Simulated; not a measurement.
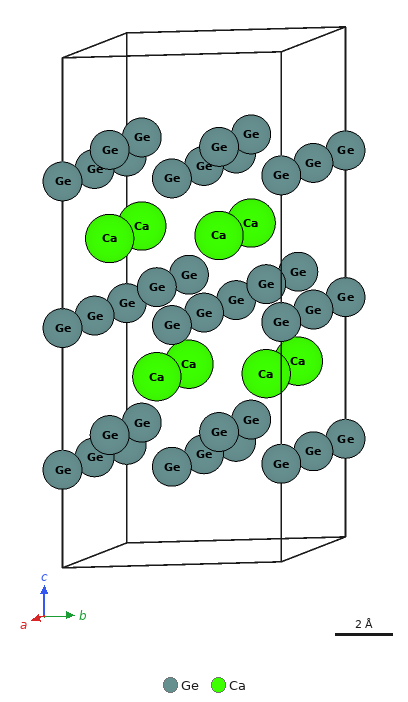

Figure 1. The structure (spheres-only view of the 2 × 2 repeat of the cell, with the vacuum cut short, seen slightly off an axis). An atom can appear more than once, as a periodic image.

**Single-point calculation of CaGe$_{3}$**

- system: CaGe$_{3}$ (slab, 8 atoms in the cell)
- method: DFT PBE, scalar-relativistic, plane waves, PAW, no spin polarisation

The structure derives from a Materials Project entry. It belongs to a series of runs on one base structure; here: clean surface. Figures and captions count atoms from 1; the log counts them from 0 in places.

**Input file**
```yaml
crystal:
  lattice:
    - [4.00463741, 0.0, 0.0]
    - [-2.0023187, 3.46811773, 0.0]
    - [0.0, 0.0, 31.2231418827]
  atoms:
    - { symbol: Ge, position: [0.0, 0.0, 0.3202752637] }
    - { symbol: Ge, position: [0.6666666663, 0.3333333329, 0.3542335368] }
    - { symbol: Ca, position: [0.3333333329, 0.6666666667, 0.4153331091] }
    - { symbol: Ge, position: [0.0, 0.0, 0.4830208635] }
    - { symbol: Ge, position: [0.3333333329, 0.6666666667, 0.5180974367] }
    - { symbol: Ca, position: [0.6666666663, 0.3333333329, 0.5799029391] }
    - { symbol: Ge, position: [0.0, 0.0, 0.6513419088] }
    - { symbol: Ge, position: [0.6666666663, 0.3333333329, 0.6816177882] }
basis:
  ecutwfc: 420.0
  fft_grid_basis: typed
kpoints:
  mp_grid: { grid: [15, 15, 1] }
hamiltonian:
  xc: pbe
  pseudopotentials: { kind: paw }
scf:
  occupations: { method: gaussian, width: 0.1 }
output:
  forces: true
  eigenvalues: true
  band_densities:
    - { e_range: [-2.0, -1.0] }
    - { e_range: [-1.0, -0.5] }
    - { e_range: [-0.5, -0.25] }
    - { e_range: [-0.25, 0.0] }
    - { e_range: [0.0, 0.25] }
    - { e_range: [0.25, 0.5] }
    - { e_range: [0.5, 1.0] }
    - { e_range: [1.0, 1.5] }
  band_residual_tolerance: 1.0e-05
  write_potential: true
  elf: true
  write_density: true
  volumetric_format: npy
efield:
  axis: 3
  dipole_correction: true
  ramp_width: 0.04
checkpoint:
  read: start.run
  write: ck
  compress: false
  write_wavefunctions: false
  write_every: 100000
```

Launch command:
```bash
dft run input.yaml --threads 1 --pin off --max-ram 2211MiB --backend cpu --events-out ev --progress --plain --runs-dir out
```

**The program's output**
```
Engine: dft, aarch64-unknown-linux-gnu
Pseudopotentials: kind: paw
Pseudopotential: Ge, paw, valence charge 14, recommended cutoff 420 eV (normal), Ge.paw
Pseudopotential: Ca, paw, valence charge 10, recommended cutoff 420 eV (normal), Ca.paw
Functional definition: PBE
  parameter kappa = 0.804
  parameter beta = 0.06672455060314922
  exchange = pbe_x(kappa = kappa, mu = beta*pi^2/3)
  correlation = pbe_c(beta = beta)
Crystal: 8 atoms, lattice volume = 433.644 Å³
Basis set: ecut = 420 eV, 8517 PW (Γ), exchange–correlation on 54×54×432 points (8 copies of the dense FFT grid, shifted against one another)
Bands: 63, of which v1, the nominal top of the filled ones, is band 52 counted from 1 (51 counted from 0)
Symmetry: 6 space group operations
Space group: P3m1 (ITA 156), of the structure as read, at distance tolerance 7.6e-5 Å
k-points: 27 of 225 (time reversal used)
Non-local potential: Ge, projectors of the file, l = 0: 2, l = 1: 2, l = 2: 3, l = 3: 1
Non-local potential: Ca, projectors of the file, l = 0: 3, l = 1: 2, l = 2: 2
PAW form: soft (Blöchl's): semilocal exchange-correlation on the pseudo side does not see the compensation charge
PAW one-centre angular grid: Ge, 590 points (default); XC on 64 Gauss nodes
PAW one-centre angular grid: Ca, 110 points (default); XC on 64 Gauss nodes
Initial density: read from a saved state, or passed on in memory by an earlier SCF of this step, an earlier step, the calling program or the single point that the run made first
Stability of the state it starts from, as read at its close in the unpolarized treatment: not read negative (Ritz values of 1 − χ₀K, real part plus size of imaginary part, from 1.1 to 1.2, by its mixing steps under the symmetry group of the SCF that read it)
Initial wavefunctions: pseudopotential atomic-orbital guess
Functional: x = pbe(κ = 0.804, μ = 0.2195149727645171), c = pbe(β = 0.06672455060314922)
iter 1 solved again at ethr=2.77e-5 eV; its pass at ethr=3.10e-3 eV (dr2=2.88e-2 eV) is discarded
SCF iter   1: F=—  HF=-29405.213512 eV  |F-HF|=—  |Δ(HF+E_count)|=         —  Δρ=3.51e-4  dr2=3.57e-2  ethr=2.77e-5  p=-0.001 e·Å  D=-5.04e-4 V/Å  ΔV_dip=0.02 eV  dr2_dipole=2.05e-2  V_vac-E_F(+/−)=4.66/4.64 eV  ⟨swp⟩=2.4  Hψ=10827  notcnv=0
efield: sawtooth ramp at fractional position 0.9800 (handed on by an earlier solve), width 0.0400; the density the first Hamiltonian is built on has a dipole p = -0.001 e·Å; the dipole correction subtracts the counter field D = -5.04e-4 V/Å, which shifts the + side's vacuum level by +0.02 eV against the − side's; the planar-averaged density in the ramp window peaks in size at 1.4e-5 e/Å³
preconditioner: auto → LDOS  [metal: Δε(μ)=0.048 eV  Ē_g=20.986 eV  σ=0.100 eV  W_gap=0.25  n_scr=86 (ndim 8)  ℏωp=17.8 eV  f_vac=0.538  D(μ)=3.11/eV (n_scr^D=10)  β→1.0]
SCF iter   2: F=—  HF=-29405.212786 eV  |F-HF|=—  |Δ(HF+E_count)|=   7.26e-4  Δρ=9.98e-5  dr2=1.01e-3  ethr=2.77e-5  p=-0.004 e·Å  D=-1.84e-3 V/Å  ΔV_dip=0.06 eV  dr2_dipole=3.60e-4  V_vac-E_F(+/−)=4.68/4.62 eV  ⟨swp⟩=1.0  Hψ=1701  notcnv=0
SCF iter   3: F=—  HF=-29405.212756 eV  |F-HF|=—  |Δ(HF+E_count)|=   2.95e-5  Δρ=6.34e-5  dr2=3.21e-4  ethr=9.76e-7  p=-0.004 e·Å  D=-1.69e-3 V/Å  ΔV_dip=0.05 eV  dr2_dipole=9.40e-5  V_vac-E_F(+/−)=4.67/4.62 eV  ⟨swp⟩=2.0  Hψ=1903  notcnv=0
SCF iter   4: F=—  HF=-29405.212741 eV  |F-HF|=—  |Δ(HF+E_count)|=   1.55e-5  Δρ=1.75e-5  dr2=1.44e-5  ethr=3.09e-7  p=-0.004 e·Å  D=-1.70e-3 V/Å  ΔV_dip=0.05 eV  dr2_dipole=6.23e-6  V_vac-E_F(+/−)=4.67/4.62 eV  ⟨swp⟩=2.0  Hψ=1887  notcnv=0
SCF iter   5: F=—  HF=-29405.212686 eV  |F-HF|=—  |Δ(HF+E_count)|=   5.50e-5  Δρ=6.20e-6  dr2=9.50e-7  ethr=1.38e-8  p=-0.004 e·Å  D=-1.70e-3 V/Å  ΔV_dip=0.05 eV  dr2_dipole=3.52e-7  V_vac-E_F(+/−)=4.67/4.62 eV  ⟨swp⟩=2.1  Hψ=2658  notcnv=0
SCF iter   6: F=-29405.212686 eV  HF=-29405.212686 eV  |F-HF|=1.38e-8  |Δ(HF+E_count)|=   1.74e-7  Δρ=2.29e-6  dr2=3.12e-8  ethr=9.62e-11  p=-0.004 e·Å  D=-1.69e-3 V/Å  ΔV_dip=0.05 eV  dr2_dipole=1.02e-11  V_vac-E_F(+/−)=4.67/4.62 eV  ⟨swp⟩=22.0  Hψ=15410  notcnv=0
SCF 1 converged in 6 iterations: F = -29405.212686 eV  dr2 = 3.12e-8
  greatest PAW one-centre occupation: 0.998 electrons in one spin orbital (limit 2), on the Ge atom at site 7 (counted from 0), in its partial waves of l = 2
WARN: The input density's exchange-correlation potential varies sharply where the density is thin. Do not read a vacuum level from v_tot or v_xc, or from such a field of the output density. On a cell that repeats whose density bears no net charge and no dipole along the vacuum's axis use v_es (v_loc + v_h of the components); under efield.dipole_correction with no amplitude use v_es + v_field, which holds any external_charges[].barrier, or the levels of the report's work_function block, which leave it out; under a non-zero efield.amplitude the vacuum is tilted and has no level; on a cell that repeats and bears such a dipole with no correction it is tilted too, and efield.dipole_correction with no amplitude gives each side of its ramp a level where efield: is served; in a cell that repeats whose density bears a net charge (total_charge, or a fill off its count) it is curved and has none; of a slab under crystal.periodic whose density bears no net charge use v_es, which has a level on each side, short of where the two are joined; of another it falls or rises all the way out and has none; of a slab beside external_charges read slab_vacuum_level instead, which it has where they leave it neutral. The grid or the basis barely resolves most such structure, and the values can differ between equally converged runs; as a rule a tighter scf.convergence.dr2_threshold does not remove it. Where the density itself ripples (under the LDA too) a higher basis.ecutwfc lessens it. The files hold the spikes' plane waves up to the density's cutoff. Files: v_tot and the like, and their columns of v_z.tsv (output.write_potential); v_xc and the like, and their columns of v_comp_z.tsv (output.write_potential_components); where files of the output density stand in their place, no point of their own thin density is over the threshold below, and this is of outcome.potential() and, of a run that writes arrays (npy), the arrays of these names. Measured: with its Gaussian average of σ = 0.25 Å subtracted twice, the exchange-correlation potential is over 0.1 eV at 3 of the grid points where the equally averaged density (valence and model cores) is under 1e-3 e/Å³, and 0.137 eV at the most among them, at an averaged density of 1.4e-7 e/Å³. See output.write_potential in the manual, Limitations
SCF converged after 6 iterations
Free energy (F): -29405.212686 eV
Harris-Foulkes:  -29405.212686 eV  (|F-HF|=1.38e-8)
Internal energy: -29405.196528 eV  (E = F + TS)
E sigma→0 (E₀):  -29405.204607 eV
Entropy (-TS):   -0.016158 eV (-2.020 meV/atom)
Fermi energy:    1.003783 eV
Dipole field:    D = -0.001693 V/Å  (p = -0.004057 e·Å, saw-weighted, corrected)
Work function:   Φ+ = 4.6742 eV   Φ− = 4.6214 eV
Levels:          The Fermi level and band energies are counted from a zero that moves with the ramp; work functions are not
--- Per-component energies (eV) ---
  E_band       = -1895.730894
  E_kinetic    = 1221.634578
  E_local      = -130901.477304  (includes V_loc(G=0)·N_el)
  E_nonlocal   = 2630.354443
  E_hartree    = 63937.502317
  E_xc         = -727.215303
  E_vxc        = -728.740836  (∫ρ·V_xc dr)
  E_paw        = -13827.989075  (= ΣΔE_a)
  E_vpaw       = -1992.520847  (= ΣTr[D̂ρ^β])
  E_aug_tail   = 0.001789  (compensation charges beyond the density's cutoff)
  E_efield     = 0.000003  (sawtooth field / dipole correction)
  E_vefield    = 0.003843  (∫n·V_field dr)
  E_ewald      = 48261.992023
  E_smearing   = -0.016158  (= −TS)
  E_closure    = -0.000000  (closes the sum)
  Σ components = -29405.212686   (vs F -29405.212686, Δ=0.00e0)
--- Forces (eV/Å), atoms counted from 1 ---
  atom   1  Ge     0.00000000     0.00000000     0.52999569
  atom   2  Ge    -0.00000000    -0.00000000    -0.49492670
  atom   3  Ca     0.00000000    -0.00000000    -0.12261840
  atom   4  Ge    -0.00000000    -0.00000000     0.07398114
  atom   5  Ge     0.00000000     0.00000000     0.02696457
  atom   6  Ca    -0.00000000     0.00000000     0.00479088
  atom   7  Ge     0.00000000    -0.00000000     0.02220162
  atom   8  Ge    -0.00000000    -0.00000000    -0.04038994
  max |Σ_I F_I| component: 1.14e-6 eV/Å
--- Band table (eV; the first three rows and the last of 27) ---
  k-point 0: bands = ["-40.2381", "-39.9277", "-23.4820", "-23.4820", "-23.4258", "-23.4258", "-23.3788", "-23.2528", "-23.2528", "-23.2458", "-23.2162", "-23.2162", "-23.1354", "-23.1354", "-23.0776", "-23.0776", "-23.0654", "-23.0654", "-23.0424", "-23.0196", "-23.0120", "-23.0120", "-22.9825", "-22.9083", "-22.9083", "-22.8710", "-22.8710", "-22.8673", "-22.8260", "-22.8260", "-22.8067", "-22.8067", "-21.2857", "-21.2222", "-21.2222", "-21.0071", "-20.9112", "-20.9112", "-10.3883", "-9.9481", "-9.7723", "-4.8709", "-3.6992", "-3.2749", "-0.2062", "0.4306", "0.4306", "0.9787", "0.9787", "1.1319", "1.1319", "1.2073", "1.9216", "2.1179", "2.5331", "2.9989", "3.0113", "3.0113", "3.8338", "3.8338", "3.9639", "3.9639", "4.1362"]
  k-point 1: bands = ["-40.2378", "-39.9273", "-23.4822", "-23.4810", "-23.4251", "-23.4242", "-23.3787", "-23.2561", "-23.2535", "-23.2442", "-23.2165", "-23.2163", "-23.1358", "-23.1351", "-23.0775", "-23.0768", "-23.0654", "-23.0634", "-23.0408", "-23.0202", "-23.0109", "-23.0105", "-22.9826", "-22.9110", "-22.9104", "-22.8709", "-22.8694", "-22.8674", "-22.8278", "-22.8274", "-22.8070", "-22.8056", "-21.2846", "-21.2265", "-21.2232", "-21.0059", "-20.9157", "-20.9122", "-10.3388", "-9.8993", "-9.7238", "-4.8458", "-3.6925", "-3.2998", "-0.2994", "-0.1134", "0.3263", "0.3546", "0.6014", "0.8710", "1.0141", "1.4544", "2.2961", "2.5056", "2.6005", "2.9408", "3.0693", "3.4470", "3.7990", "3.9268", "3.9513", "4.0905", "4.1915"]
  k-point 2: bands = ["-40.2369", "-39.9264", "-23.4828", "-23.4779", "-23.4232", "-23.4199", "-23.3787", "-23.2627", "-23.2554", "-23.2421", "-23.2175", "-23.2168", "-23.1366", "-23.1339", "-23.0773", "-23.0745", "-23.0658", "-23.0580", "-23.0364", "-23.0215", "-23.0079", "-23.0070", "-22.9827", "-22.9180", "-22.9155", "-22.8712", "-22.8678", "-22.8656", "-22.8322", "-22.8308", "-22.8083", "-22.8031", "-21.2816", "-21.2385", "-21.2259", "-21.0026", "-20.9283", "-20.9150", "-10.1912", "-9.7536", "-9.5790", "-4.7904", "-3.7038", "-3.4042", "-1.0977", "-0.7139", "-0.4286", "0.0662", "0.2424", "0.6039", "0.7350", "1.5238", "1.9529", "2.6718", "2.9111", "3.2153", "3.3104", "3.6729", "3.8687", "4.0806", "4.1306", "4.4435", "4.4892"]
  k-point 26: bands = ["-40.2300", "-39.9194", "-23.4911", "-23.4214", "-23.4057", "-23.3981", "-23.3935", "-23.3040", "-23.2673", "-23.2435", "-23.2253", "-23.2212", "-23.1466", "-23.0938", "-23.0878", "-23.0766", "-23.0369", "-23.0355", "-23.0145", "-22.9976", "-22.9940", "-22.9774", "-22.9760", "-22.9692", "-22.9302", "-22.9228", "-22.8662", "-22.8613", "-22.8463", "-22.8428", "-22.8371", "-22.7865", "-21.2924", "-21.2873", "-21.2565", "-20.9839", "-20.9792", "-20.9755", "-7.4239", "-7.3511", "-6.9516", "-6.8923", "-6.8789", "-6.6929", "-3.0796", "-2.4823", "-2.3886", "-1.1570", "-1.0768", "-0.3005", "-0.1792", "0.1408", "0.3638", "2.1888", "2.7826", "3.2667", "3.8880", "4.6075", "4.7095", "4.9164", "4.9553", "4.9931", "5.1167"]
--- Band densities, each state counted as filled ---
  window                                       electrons  max residual (eV)  cut levels
  e_range: [-2, -1]                             5.324444             3.1e-9           0
  e_range: [-1, -0.5]                           2.080000             3.1e-9           0
  e_range: [-0.5, -0.25]                        0.906667             3.1e-9           0
  e_range: [-0.25, 0]                           0.711111             5.1e-9           0
  e_range: [0, 0.25]                            0.773333             1.9e-6           0
  e_range: [0.25, 0.5]                          0.586667             3.3e-6           0
  e_range: [0.5, 1]                             0.755556             3.5e-6           0
  e_range: [1, 1.5]                             1.360000             3.5e-6           0
```

**File band_densities.tsv**
```
# window	n_electrons	max_residual_ev	n_cut_levels
# fermi_ev = 1.003783
# range_zeros_ev = 1.003783
# range_zeros_ev: from where a range's energies are measured, in spin up and in spin down where the run solves two channels
e_range_-2_-1	5.324444	3.085e-9	0
e_range_-1_-0.5	2.080000	3.090e-9	0
e_range_-0.5_-0.25	0.906667	3.057e-9	0
e_range_-0.25_0	0.711111	5.139e-9	0
e_range_0_0.25	0.773333	1.947e-6	0
e_range_0.25_0.5	0.586667	3.304e-6	0
e_range_0.5_1	0.755556	3.487e-6	0
e_range_1_1.5	1.360000	3.484e-6	0
```

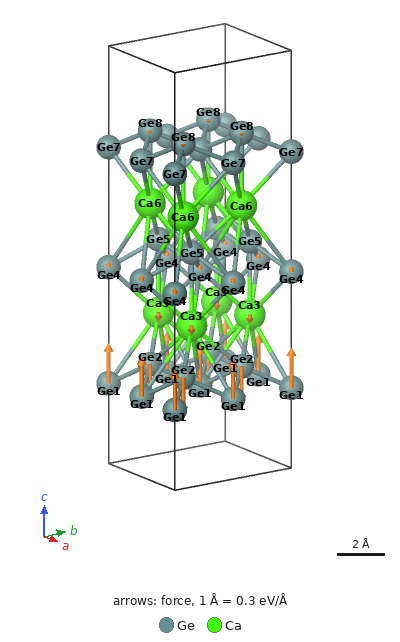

Figure 2. Forces on the atoms as orange arrows (ball-and-stick view of the 2 × 2 repeat of the cell, with the vacuum cut short, seen slightly off an axis; atoms are numbered from 1 in the order of the input); the smallest are left out. The largest act on Ge1 (0.53 eV/Å); Ge2 (0.49 eV/Å). The geometry is not a stationary point of this energy.

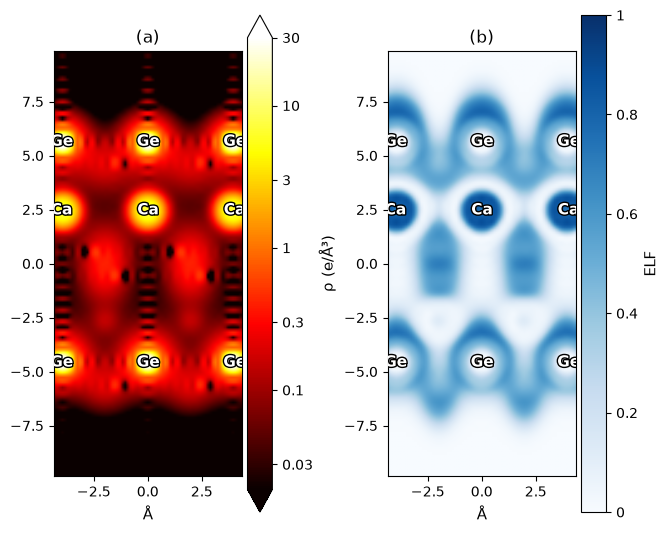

Figure 3. (a) valence electron density; (b) electron localisation function on the (100) plane of the calculation cell, a cut from vacuum to vacuum. Ca–Ge (3.18 Å): ρ at the midpoint is about 0.11 e/Å³; the ELF is about 0.20 at the midpoint and 0.05 at its lowest between the atoms (a largely ionic contact). The density dies away to nearly zero in the vacuum. The strong features right at Ca lie inside the PAW spheres (semicore, d or f shells) and say nothing about bonding. The fields are those of the smooth PAW valence density.

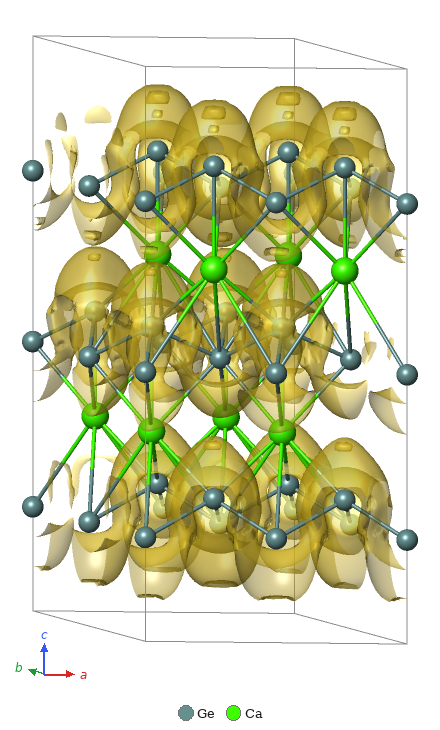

Figure 4. Isosurface of the ELF at 0.55 (yellow), seen at an oblique angle. Core shells and regions of very low density are left out. Sticks mark near contacts. Along the contacts the grid gives the following. Ge–Ge (2.50 Å): the ELF peaks at about 0.70 between the atoms.

**Results in brief**

| quantity | value |
| --- | --- |
| outcome | converged |
| electrons treated | 104 |
| free energy | −29405.2127 eV |
| work function, top face | 4.67 eV |
| work function, bottom face | 4.62 eV |
| Fermi energy | 1.004 eV |
| gap on the k-point mesh | none (metallic) |
| work function (upper face) | 4.67 eV |
| largest force (length of the vector) | 0.530 eV/Å |
| hardware | 1 thread of Arm Neoverse N1, 98 GiB of memory available, shared host |
| wall time | 2.9 min |
| peak memory | 0.83 GiB |

Notes on the run: the exchange-correlation potential is rough where the density is thin.
